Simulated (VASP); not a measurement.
# PtS₂: infrared lines

PtS₂ in the trigonal space group P3̄m1, a = 3.567 Å and c = 4.801 Å. The modes were computed with PBEsol in VASP (14 × 14 × 10 k-points), at the computed lattice constants. Each line is drawn with a width of 8 cm⁻¹, chosen for the plot; the lines are those of transverse modes, and the longitudinal ones of polar modes lie higher.

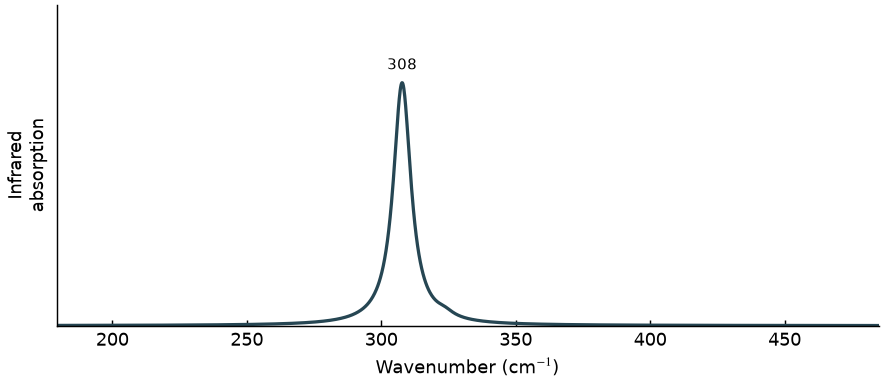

**At which wavenumber is the strongest infrared line?** 307.8 cm⁻¹.

**How many lines does the infrared spectrum show, counting those above 3 % of the strongest?** One, although there are 6 optical modes at the zone centre.

Measured cost: 12 min on 4 MPI ranks of AMD EPYC 9R45 (Zen 5), shared host (VASP, DFPT phonons and dielectric response, PBEsol, PtS2, 3 atoms, k-mesh 14×14×10, cutoff 500 eV).
